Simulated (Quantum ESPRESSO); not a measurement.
# KClO2: valence-band photoemission, part 4 of 15

Aim: the valence spectrum of KClO2 from He I to hard X-rays, and which orbitals make each feature.

Quantum ESPRESSO 7.5; DFT, PBEsol, plane waves, ultrasoft GBRV pseudopotentials, scalar-relativistic (the session's first sound run).

So far. Step 2 (The base run: self-consistent run): At this level the gap is 2.19 eV on the k-mesh of the self-consistent run, which can miss the band edges.

## (4) Projected DOS and spectra (continued)

The intensity has structure finer than the step of the table below, so its rows give means over 2 eV, whole bins alone (the curve runs from -25.2 to 1.44 eV). Peaks (eV: height): Cl K-beta -19.9: 24.4, -7.0: 99.6, -0.6: 37.0; Cl K-beta, E along x -19.9: 72.6, -7.9: 53.9; Cl K-beta, E along y -23.4: 17.2, -13.6: 23.4, -7.1: 91.8; Cl K-beta, E along z -6.9: 176, -0.6: 110; Cl L2,3 -23.4: 97.1, -13.5: 57.6.

Shapes are the site's partial DOS without matrix elements, which overweights lines from ligand s bands. The intensity by emission energy less the core level's binding energy, zero at the valence-band maximum; means over each step; 7 of 9 lines; values in % of the unpolarised maximum:

| emission energy less the core level's binding energy (eV) | Cl K-beta | Cl K-beta, E along x | Cl K-beta, E along y | Cl K-beta, E along z | Cl L2,3 | O K | O K, E along x |
| --- | --- | --- | --- | --- | --- | --- | --- |
| -24 | 2.54 | 0.591 | 6.91 | 0.126 | 21.5 | 1.75 | 3.63 |
| -22 | 1.69 | 2.50 | 2.41 | 0.156 | 1.61 | 0.224 | 0.441 |
| -20 | 11.6 | 34.1 | 0.503 | 0.205 | 0.0921 | 0.745 | 1.15 |
| -18 | 1.44 | 3.57 | 0.459 | 0.278 | 0.0585 | 0.0505 | 0.0654 |
| -16 | 0.741 | 0.794 | 1.02 | 0.412 | 0.138 | 0.0607 | 0.0750 |
| -14 | 4.68 | 0.703 | 12.5 | 0.862 | 19.3 | 1.68 | 2.58 |
| -12 | 2.97 | 0.886 | 6.50 | 1.53 | 4.99 | 0.713 | 0.839 |
| -10 | 3.47 | 2.66 | 4.28 | 3.46 | 0.0817 | 0.331 | 0.458 |
| -8 | 48.5 | 36.0 | 56.7 | 52.6 | 0.864 | 16.9 | 27.3 |
| -6 | 35.1 | 10.2 | 26.8 | 68.0 | 0.565 | 8.42 | 9.28 |
| -4 | 5.16 | 2.31 | 7.78 | 5.37 | 1.90 | 33.2 | 14.0 |
| -2 | 6.71 | 2.12 | 2.88 | 15.1 | 0.375 | 20.5 | 22.5 |
| 0 | 17.7 | 0.313 | 0.626 | 52.1 | 0.0179 | 11.1 | 0.305 |

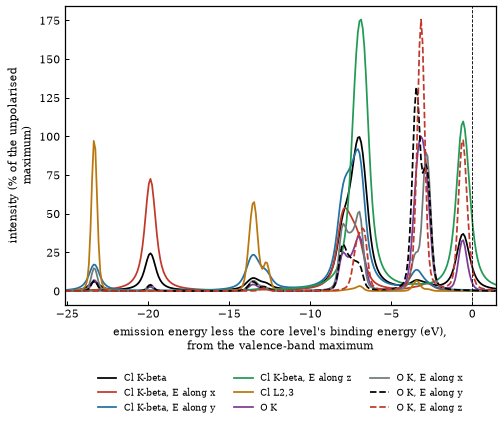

Intensity against emission energy less the core level's binding energy.

Sums over each group's atoms; left-over states aren't shared out by site. Site centres, by row:

| group | element | shell | occupied states | centre of occupied part (eV) | centre up to the window's top (eV) |
| --- | --- | --- | --- | --- | --- |
| K1 | K | 4s | 0.3839 | -9.347 | 4.241 |
| K1 | K | 3p | 11.75 | -12.88 | -12.88 |
| K1 | K | 4p | 1.205 | -11.79 | 3.397 |
| Cl3 | Cl | 3s | 3.282 | -17.26 | -13.55 |
| Cl3 | Cl | 3p | 8.268 | -7.873 | -4.462 |
| O5 | O | 2s | 7.085 | -17.33 | -15.28 |
| O5 | O | 2p | 19.43 | -4.716 | -3.292 |

The spectra weight each projected shell by its atomic cross section (Dirac–Hartree–Slater) and angular factor, for linear light with the analyser at 0° from the polarisation. Broadening, on top of any smearing of the DOS itself: a Gaussian of 0.3 eV and a Lorentzian of 0.1 eV plus 0 times the binding energy (full widths). Curves are cut 10 eV under the photon energy, above any shell that the free atom's threshold puts out of reach, or at the lower edge of the window: 11.2 eV at 21.2 eV, 25.2 eV at 150 eV, 25.2 eV at 1486.7 eV and 25.2 eV at 8047.8 eV. Dipole terms alone, which is rough above 3 keV; no background, satellites or final-state effects.

Share of each shell in the spectrum's area (%), by photon energy:

| shell | 21.2 eV | 150 eV | 1486.7 eV | 8047.8 eV |
| --- | --- | --- | --- | --- |
| K 3p | 0.0 | 27.4 | 34.7 | 14.0 |
| Cl 3s | 0.0 | 5.3 | 19.5 | 45.6 |
| Cl 3p | 36.2 | 13.0 | 10.9 | 3.7 |
| O 2s | 0.0 | 21.7 | 31.8 | 35.8 |
| O 2p | 63.7 | 32.5 | 2.9 | 0.5 |

Cross sections used, in Mb an electron:

| shell | 21.2 eV | 150 eV | 1486.7 eV | 8047.8 eV |
| --- | --- | --- | --- | --- |
| K 3p | - | 0.13 | 8.2e-4 | 3.4e-6 |
| Cl 3s | - | 0.079 | 0.0012 | 2.0e-5 |
| Cl 3p | 2.7 | 0.088 | 3.8e-4 | 1.4e-6 |
| O 2s | - | 0.15 | 9.4e-4 | 7.3e-6 |
| O 2p | 2.7 | 0.098 | 6.3e-5 | 9.4e-8 |

## (5) The base run: bands

The bands are solved at chosen points on the fixed potential.

bands.in

```
&control
  calculation = 'bands'
  prefix = 'pes'
  outdir = './tmp'
  pseudo_dir = './pp'
  verbosity = 'high'
/
&system
  ibrav = 0
  nat = 8
  ntyp = 3
  ecutwfc = 40.0
  ecutrho = 200.0
  occupations = 'smearing'
  nbnd = 48
  smearing = 'fd'
  degauss = 0.00147
/
&electrons
  conv_thr = 4.8e-08
  mixing_beta = 0.5
  electron_maxstep = 120
  diago_full_acc = .true.
/
ATOMIC_SPECIES
K 39.0983 k_pbesol_v1.4.uspp.F.UPF
Cl 35.4500 cl_pbesol_v1.4.uspp.F.UPF
O 15.9990 o_pbesol_v1.2.uspp.F.UPF
CELL_PARAMETERS angstrom
 3.072300000 -3.189900000 0.000000000
 3.072300000 3.189900000 0.000000000
 0.000000000 0.000000000 7.375500000
ATOMIC_POSITIONS crystal
K 0.000000000 0.000000000 0.500000000
K 0.000000000 0.000000000 0.000000000
Cl 0.468610000 0.531390000 0.750000000
Cl 0.531390000 0.468610000 0.250000000
O 0.881600000 0.531000000 0.250000000
O 0.118400000 0.469000000 0.750000000
O 0.531000000 0.881600000 0.750000000
O 0.469000000 0.118400000 0.250000000
K_POINTS crystal
94
 0.00000000 0.00000000 0.00000000 1
 -0.05000000 0.05000000 0.00000000 1
 -0.10000000 0.10000000 0.00000000 1
 -0.15000000 0.15000000 0.00000000 1
 -0.20000000 0.20000000 0.00000000 1
 -0.25000000 0.25000000 0.00000000 1
 ! [... 86 more points ...]
 0.00000000 0.50000000 0.45000000 1
 0.00000000 0.50000000 0.50000000 1
```

Command:

```
$ OMP_NUM_THREADS=1 mpirun -n 4 pw.x -nk 4 -in bands.in > bands.out
```

Log:

```text
[banner, memory and clock lines left out]
Program PWSCF v.7.5 starts

          URL

     Atomic positions and unit cell read from directory:
     ./tmp/pes.save/

     Message from routine setup:
     using ibrav=0 with symmetry is DISCOURAGED, use correct ibrav instead

     G-vector sticks info

     bravais-lattice index     =            0
     lattice parameter (alat)  =       8.3693  a.u.
     unit-cell volume          =     975.5707 (a.u.)^3
     number of atoms/cell      =            8
     number of atomic types    =            3
     number of electrons       =        56.00
     number of Kohn-Sham states=           48
     kinetic-energy cutoff     =      40.0000  Ry
     charge density cutoff     =     200.0000  Ry
     Exchange-correlation= SLA  PW   PSX  PSC
                           (   1   4  10   8   0   0   0)

     celldm(1)=   8.369266  celldm(2)=   0.000000  celldm(3)=   0.000000
     celldm(4)=   0.000000  celldm(5)=   0.000000  celldm(6)=   0.000000

     crystal axes: (cart. coord. in units of alat)
               a(1) = (   0.693705  -0.720259   0.000000 )
               a(2) = (   0.693705   0.720259   0.000000 )
               a(3) = (   0.000000   0.000000   1.665340 )

     reciprocal axes: (cart. coord. in units 2 pi/alat)
               b(1) = (  0.720767 -0.694195  0.000000 )
               b(2) = (  0.720767  0.694195 -0.000000 )
               b(3) = ( -0.000000  0.000000  0.600478 )

     PseudoPot. # 1 for K  read from file:
     ./pp/k_pbesol_v1.4.uspp.F.UPF
     Pseudo is Ultrasoft + core correction, Zval =  9.0
     Generated by new atomic code, or converted to UPF format
     Using radial grid of  841 points,  6 beta functions with:
                l(1) =   0
                l(2) =   0
                l(3) =   1
                l(4) =   1
                l(5) =   2
                l(6) =   2
     Q(r) pseudized with  6 coefficients,  rinner =    1.500   1.500   1.500
                                                       1.500   1.500

     PseudoPot. # 2 for Cl read from file:
     ./pp/cl_pbesol_v1.4.uspp.F.UPF
     Pseudo is Ultrasoft + core correction, Zval =  7.0
     Generated by new atomic code, or converted to UPF format
     Using radial grid of  909 points,  6 beta functions with:
                l(1) =   0
                l(2) =   0
                l(3) =   1
                l(4) =   1
                l(5) =   2
                l(6) =   2
     Q(r) pseudized with  8 coefficients,  rinner =    1.300   1.300   1.300
                                                       1.300   1.300

     PseudoPot. # 3 for O  read from file:
     ./pp/o_pbesol_v1.2.uspp.F.UPF
     Pseudo is Ultrasoft + core correction, Zval =  6.0
     Generated by new atomic code, or converted to UPF format
     Using radial grid of  737 points,  5 beta functions with:
                l(1) =   0
                l(2) =   0
                l(3) =   1
                l(4) =   1
                l(5) =   2
     Q(r) pseudized with  8 coefficients,  rinner =    0.900   0.900   0.900
                                                       0.900   0.900

     atomic species   valence    mass     pseudopotential
     K                 9.00    39.09830     K ( 1.00)
     Cl                7.00    35.45000     Cl( 1.00)
     O                 6.00    15.99900     O ( 1.00)

      8 Sym. Ops., with inversion, found ( 4 have fractional translation)

                                    s                        frac. trans.

      isym =  1     identity

 cryst.   s( 1) = (     1          0          0      )
                  (     0          1          0      )
                  (     0          0          1      )

 cart.    s( 1) = (  1.0000000 -0.0000000  0.0000000 )
                  (  0.0000000  1.0000000  0.0000000 )
                  (  0.0000000  0.0000000  1.0000000 )

      isym =  2     180 deg rotation - cart. axis [0,0,1]

 cryst.   s( 2) = (    -1          0          0      )    f =(  0.0000000 )
                  (     0         -1          0      )       (  0.0000000 )
                  (     0          0          1      )       ( -0.5000000 )

 cart.    s( 2) = ( -1.0000000  0.0000000  0.0000000 )    f =(  0.0000000 )
                  ( -0.0000000 -1.0000000  0.0000000 )       (  0.0000000 )
                  (  0.0000000  0.0000000  1.0000000 )       ( -0.8326701 )

      isym =  3     180 deg rotation - cart. axis [0,1,0]

 cryst.   s( 3) = (     0         -1          0      )    f =(  0.0000000 )
                  (    -1          0          0      )       (  0.0000000 )
                  (     0          0         -1      )       ( -0.5000000 )

 cart.    s( 3) = ( -1.0000000 -0.0000000  0.0000000 )    f =(  0.0000000 )
                  ( -0.0000000  1.0000000  0.0000000 )       (  0.0000000 )
                  (  0.0000000  0.0000000 -1.0000000 )       ( -0.8326701 )

      isym =  4     180 deg rotation - cart. axis [1,0,0]

 cryst.   s( 4) = (     0          1          0      )
                  (     1          0          0      )
                  (     0          0         -1      )

 cart.    s( 4) = (  1.0000000  0.0000000  0.0000000 )
                  (  0.0000000 -1.0000000  0.0000000 )
                  (  0.0000000  0.0000000 -1.0000000 )

      isym =  5     inversion

 cryst.   s( 5) = (    -1          0          0      )
                  (     0         -1          0      )
                  (     0          0         -1      )

 cart.    s( 5) = ( -1.0000000  0.0000000  0.0000000 )
                  ( -0.0000000 -1.0000000  0.0000000 )
                  (  0.0000000  0.0000000 -1.0000000 )

      isym =  6     inv. 180 deg rotation - cart. axis [0,0,1]

 cryst.   s( 6) = (     1          0          0      )    f =(  0.0000000 )
                  (     0          1          0      )       (  0.0000000 )
                  (     0          0         -1      )       ( -0.5000000 )

 cart.    s( 6) = (  1.0000000 -0.0000000  0.0000000 )    f =(  0.0000000 )
                  (  0.0000000  1.0000000  0.0000000 )       (  0.0000000 )
                  (  0.0000000  0.0000000 -1.0000000 )       ( -0.8326701 )

      isym =  7     inv. 180 deg rotation - cart. axis [0,1,0]

 cryst.   s( 7) = (     0          1          0      )    f =(  0.0000000 )
                  (     1          0          0      )       (  0.0000000 )
                  (     0          0          1      )       ( -0.5000000 )

 cart.    s( 7) = (  1.0000000  0.0000000  0.0000000 )    f =(  0.0000000 )
                  (  0.0000000 -1.0000000  0.0000000 )       (  0.0000000 )
                  (  0.0000000  0.0000000  1.0000000 )       ( -0.8326701 )

      isym =  8     inv. 180 deg rotation - cart. axis [1,0,0]

[...]
k(   87) = (  -0.0000000   0.5000000   0.1500000), wk =   0.0212766
        k(   88) = (  -0.0000000   0.5000000   0.2000000), wk =   0.0212766
        k(   89) = (  -0.0000000   0.5000000   0.2500000), wk =   0.0212766
        k(   90) = (  -0.0000000   0.5000000   0.3000000), wk =   0.0212766
        k(   91) = (  -0.0000000   0.5000000   0.3500000), wk =   0.0212766
        k(   92) = (  -0.0000000   0.5000000   0.4000000), wk =   0.0212766
        k(   93) = (  -0.0000000   0.5000000   0.4500000), wk =   0.0212766
        k(   94) = (  -0.0000000   0.5000000   0.5000000), wk =   0.0212766

     Dense  grid:    46547 G-vectors     FFT dimensions: (  40,  40,  64)

     Smooth grid:    33331 G-vectors     FFT dimensions: (  36,  36,  60)

     Dynamical RAM for                 wfc:       3.05 MB

     Dynamical RAM for     wfc (w. buffer):       3.05 MB

     Dynamical RAM for           str. fact:       2.13 MB

     Dynamical RAM for           local pot:       0.00 MB

     Dynamical RAM for          nlocal pot:       7.89 MB

     Dynamical RAM for                qrad:       3.41 MB

     Dynamical RAM for          rho,v,vnew:       4.47 MB

     Dynamical RAM for           G-vectors:       2.92 MB

     Dynamical RAM for          h,s,v(r/c):       0.42 MB

     Dynamical RAM for          <psi|beta>:       0.09 MB

     Dynamical RAM for                 psi:       6.11 MB

     Dynamical RAM for                hpsi:       6.11 MB

     Dynamical RAM for                spsi:       6.11 MB

     Dynamical RAM for      wfcinit/wfcrot:       6.16 MB

     Dynamical RAM for           addusdens:      34.27 MB

     Check: negative core charge=   -0.000002

     The potential is recalculated from file :
     ./tmp/pes.save/charge-density

     negative rho (up, down):  2.570E-02 0.000E+00
     Starting wfcs are   40 randomized atomic wfcs +    8 random wfcs

     Band Structure Calculation
     Davidson diagonalization with overlap

     Computing kpt #:     1  of    24 on this pool

     Computing kpt #:     2  of    24 on this pool
     c_bands:  1 eigenvalues not converged

     Computing kpt #:     3  of    24 on this pool
     c_bands:  1 eigenvalues not converged

     Computing kpt #:     4  of    24 on this pool
     c_bands:  1 eigenvalues not converged

     Computing kpt #:     5  of    24 on this pool
     c_bands:  1 eigenvalues not converged

     Computing kpt #:     6  of    24 on this pool

     Computing kpt #:     7  of    24 on this pool

     Computing kpt #:     8  of    24 on this pool

     Computing kpt #:     9  of    24 on this pool

     Computing kpt #:    10  of    24 on this pool

     Computing kpt #:    11  of    24 on this pool

     Computing kpt #:    12  of    24 on this pool

     Computing kpt #:    13  of    24 on this pool

     Computing kpt #:    14  of    24 on this pool

     Computing kpt #:    15  of    24 on this pool

     Computing kpt #:    16  of    24 on this pool

     Computing kpt #:    17  of    24 on this pool

     Computing kpt #:    18  of    24 on this pool

     Computing kpt #:    19  of    24 on this pool

     Computing kpt #:    20  of    24 on this pool

     Computing kpt #:    21  of    24 on this pool

     Computing kpt #:    22  of    24 on this pool

     Computing kpt #:    23  of    24 on this pool

     Computing kpt #:    24  of    24 on this pool

     ethr =  8.57E-11,  avg # of iterations = 70.2

     End of band structure calculation

          k = 0.0000 0.0000 0.0000 (  4171 PWs)   bands (ev):

   -24.5671 -24.5308 -18.6528 -18.6335 -15.0300 -15.0300  -8.7154  -8.2602
    -8.1429  -8.0994  -8.0736  -8.0611  -7.9832  -7.7325  -3.3217  -3.3077
    -3.2695  -3.1276  -2.7441  -1.8429   1.3424   1.5198   1.5324   1.5861
     1.8080   1.8380   4.2536   4.7453   7.8806   9.2288   9.4879   9.6387
     9.7647  10.2411  10.5614  11.7062  11.9841  12.2314  12.7460  13.0051
    13.0693  13.5682  13.6949  13.8304  13.8481  14.0494  14.1529  15.7096

          k = 0.0000 0.0694 0.0000 (  4183 PWs)   bands (ev):

   -24.5668 -24.5306 -18.6505 -18.6301 -15.0380 -15.0306  -8.7264  -8.2883
    -8.1355  -8.0991  -8.0767  -8.0631  -7.9827  -7.7478  -3.2891  -3.2865
    -3.2493  -3.0988  -2.7313  -1.8428   1.3424   1.5164   1.5181   1.5973
     1.8151   1.8331   4.2400   4.7248   7.8853   9.1757   9.3943   9.5716
     9.7530  10.2657  10.5863  11.7572  12.0183  12.2617  12.5130  13.0044
    13.3323  13.5775  13.6658  13.6789  13.9265  14.1798  14.1886  15.7436

          k = 0.0000 0.1388 0.0000 (  4198 PWs)   bands (ev):

   -24.5659 -24.5301 -18.6434 -18.6204 -15.0541 -15.0393  -8.7582  -8.3640
    -8.1196  -8.0988  -8.0846  -8.0689  -7.9808  -7.7905  -3.2246  -3.1967
    -3.1900  -3.0165  -2.6948  -1.8420   1.3429   1.4791   1.5067   1.6303
     1.8190   1.8362   4.2013   4.6661   7.8911   9.0263   9.1466   9.3775
[...]
k =-0.0000 0.2083 0.0000 (  4186 PWs)   bands (ev):

[...]
k = 0.0000 0.2777 0.0000 (  4184 PWs)   bands (ev):

[...]
k = 0.0000 0.3471 0.0000 (  4164 PWs)   bands (ev):

[...]
k =-0.0000 0.4165 0.0000 (  4172 PWs)   bands (ev):

[...]
k =-0.0000 0.4859 0.0000 (  4152 PWs)   bands (ev):

[...]
k = 0.0000 0.5554 0.0000 (  4148 PWs)   bands (ev):

[...]
k = 0.0000 0.6248 0.0000 (  4140 PWs)   bands (ev):

[...]
k = 0.0000 0.6942 0.0000 (  4148 PWs)   bands (ev):

[...]
k = 0.0026 0.6942 0.0000 (  4144 PWs)   bands (ev):

[...]
k = 0.0052 0.6942 0.0000 (  4148 PWs)   bands (ev):

[...]
k = 0.0078 0.6942 0.0000 (  4148 PWs)   bands (ev):

[...]
k = 0.0104 0.6942 0.0000 (  4148 PWs)   bands (ev):

[...]
k = 0.0130 0.6942 0.0000 (  4148 PWs)   bands (ev):

[...]
k = 0.0156 0.6942 0.0000 (  4148 PWs)   bands (ev):

[...]
k = 0.0183 0.6942 0.0000 (  4152 PWs)   bands (ev):

[...]
k = 0.0209 0.6942 0.0000 (  4152 PWs)   bands (ev):

[...]
k = 0.6947-0.0000 0.0000 (  4148 PWs)   bands (ev):

[...]
k = 0.4863-0.0000 0.0000 (  4136 PWs)   bands (ev):

[...]
k = 0.3473-0.0000 0.0000 (  4186 PWs)   bands (ev):

[...]
k = 0.3473-0.0000 0.3002 (  4158 PWs)   bands (ev):

[...]
k = 0.4863-0.0000 0.3002 (  4166 PWs)   bands (ev):

[...]
k = 0.6947-0.0000 0.3002 (  4156 PWs)   bands (ev):

[...]
k = 0.0235 0.6942 0.3002 (  4152 PWs)   bands (ev):

[...]
k = 0.0209 0.6942 0.3002 (  4148 PWs)   bands (ev):

[...]
k = 0.0183 0.6942 0.3002 (  4152 PWs)   bands (ev):

[...]
k = 0.0156 0.6942 0.3002 (  4152 PWs)   bands (ev):

[...]
k = 0.0130 0.6942 0.3002 (  4152 PWs)   bands (ev):

[...]
k = 0.0104 0.6942 0.3002 (  4148 PWs)   bands (ev):

[...]
k = 0.0078 0.6942 0.3002 (  4148 PWs)   bands (ev):

[...]
10.7746  10.7746  12.6775  12.6775  13.0321  13.0321  13.3836  13.3836
    13.4178  13.4178  13.8238  13.8238  14.1451  14.1451  14.4390  14.4390

          k = 0.0052 0.6942 0.3002 (  4148 PWs)   bands (ev):

   -24.5392 -24.5392 -18.5202 -18.5202 -15.1995 -15.1995  -9.1457  -9.1457
    -8.1752  -8.1752  -8.1166  -8.1166  -7.9932  -7.9932  -2.3717  -2.3717
    -2.2236  -2.2236  -2.0125  -2.0125   1.4513   1.4513   1.5137   1.5137
     2.1387   2.1387   3.8496   3.8496   7.0463   7.0463   7.1425   7.1425
    10.7745  10.7745  12.6777  12.6777  13.0336  13.0336  13.3842  13.3842
    13.4163  13.4163  13.8274  13.8274  14.1411  14.1411  14.4392  14.4392

[... further rows ...]
```

Run time: 3 min. Hardware: 4 MPI ranks of Arm Neoverse V1, shared host.

Numbers from this step:

| Property | Result |
| --- | --- |
| gap on the path | 2.192 eV |
| least direct gap on the path | 2.932 eV |
| valence top on path | 1.00e-4 eV |

The electronic bands at the labelled points (eV, zero at the valence-band maximum; v1 is the highest filled band, c1 the lowest empty one):

| point | v4 | v3 | v2 | v1 | c1 | c2 | c3 | c4 |
| --- | --- | --- | --- | --- | --- | --- | --- | --- |
| Γ | -2.94 | -2.91 | -0.49 | 0.00 | 3.13 | 4.48 | 4.74 | 4.89 |
| Y | -2.66 | -2.56 | -0.91 | -0.78 | 2.19 | 2.35 | 2.39 | 2.41 |
| C0 | -2.65 | -2.56 | -0.91 | -0.78 | 2.20 | 2.36 | 2.40 | 2.42 |
| jump to Σ0 | -2.65 | -2.56 | -0.91 | -0.78 | 2.20 | 2.36 | 2.40 | 2.42 |
| Γ | -2.94 | -2.91 | -0.49 | 0.00 | 3.13 | 4.48 | 4.74 | 4.89 |
| Z | -3.03 | -3.03 | -0.26 | -0.26 | 3.85 | 3.85 | 4.81 | 4.81 |
| A0 | -2.60 | -2.60 | -0.89 | -0.89 | 2.31 | 2.31 | 2.41 | 2.41 |
| jump to E0 | -2.60 | -2.60 | -0.89 | -0.89 | 2.31 | 2.31 | 2.41 | 2.41 |
| T | -2.61 | -2.61 | -0.90 | -0.90 | 2.30 | 2.30 | 2.40 | 2.40 |
| Y | -2.66 | -2.56 | -0.91 | -0.78 | 2.19 | 2.35 | 2.39 | 2.41 |
| jump to Γ | -2.94 | -2.91 | -0.49 | 0.00 | 3.13 | 4.48 | 4.74 | 4.89 |
| S | -3.02 | -2.83 | -0.58 | -0.48 | 2.46 | 2.92 | 4.13 | 4.34 |
| R | -2.93 | -2.93 | -0.58 | -0.58 | 2.72 | 2.72 | 4.30 | 4.30 |

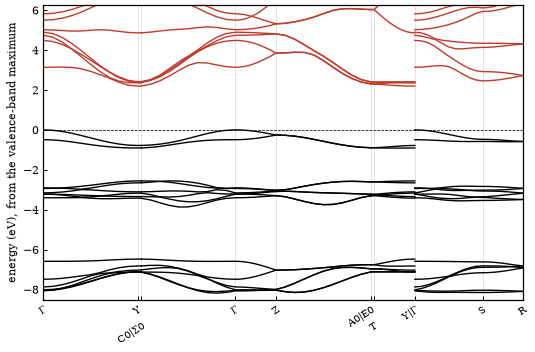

Electronic bands along the path; lines of filled and empty bands in two colours.

At this level the gap is 2.19 eV on the path.

The path shows an indirect gap of 2.19 eV (valence top at Γ, conduction bottom at Y). The least direct gap is 2.93 eV.

(Continued in part 5 of 15.)

[Logs are printed without paths, hosts, clocks, repeated set-up lines and the standing remarks that a program may print on its own settings, such as how far it seeks lower states.]

[Hosts, paths, dates, database ids (printed as entryN), source tags and the programs' standing remarks are cut or masked in the printed files.]

[Maps of the electrostatic potential energy from the unnamed code leave out the sawtooth potential of an applied field or a dipole correction, so their vacuum need not be flat; work functions include it.]

[Peak lists hold at most the 14 tallest peaks of each spectrum; further lines can be left out.]
